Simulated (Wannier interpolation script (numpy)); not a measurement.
# How Ba turns charge current into spin current

Ba, cubic, space group Fm3̄m (No. 225), with a = 6.465 Å. The run is a PBE calculation with spin–orbit coupling in the unnamed code; Wannier functions (4 × 4 × 4 k-points) carry it to the 84 × 84 × 84 points of the sum, with Fermi occupations at 100 K. The component σ^z_xy gives the flow along x of spin along z when the field points along y; the unit is (ħ/e) S/cm, and numbers given in ħ/2e are twice as large. In this cubic crystal one number holds for every such set of perpendicular axes, up to the sign.

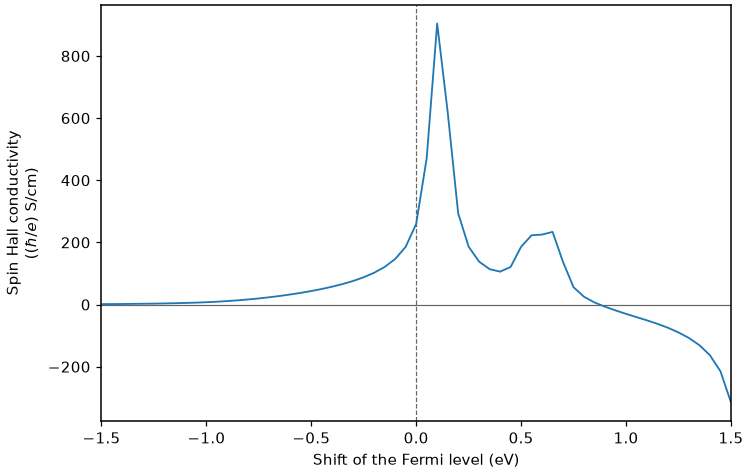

**How large is the spin Hall conductivity at the Fermi level?** 260 (ħ/e) S/cm.

**Does the sign change within the plot, and where?** Yes, at about +0.85 eV.

**Would a small change of filling matter?** Yes: within ±0.1 eV the value runs from 147 to 904 (ħ/e) S/cm.

Other potentials or Wannier functions can move such values by a tenth or more. Small kinks in the curve can come from the finite mesh. Shifting the Fermi level leaves the bands as they are, which real doping does only roughly. Only the intrinsic part is computed, which comes from the bands of the perfect crystal; scattering at impurities adds to it in experiment. This is not the usual form of Ba, which has the space group Im3̄m.

Cost of the run (Wannier interpolation script, sums over meshes up to 84×84×84, PBE, spin-orbit, Ba, 1 atom, k-mesh 4×4×4, cutoff 420 eV): 16 s of wall time on 2 threads of Arm Neoverse V2, shared host. The earlier runs whose files it reads are not counted.
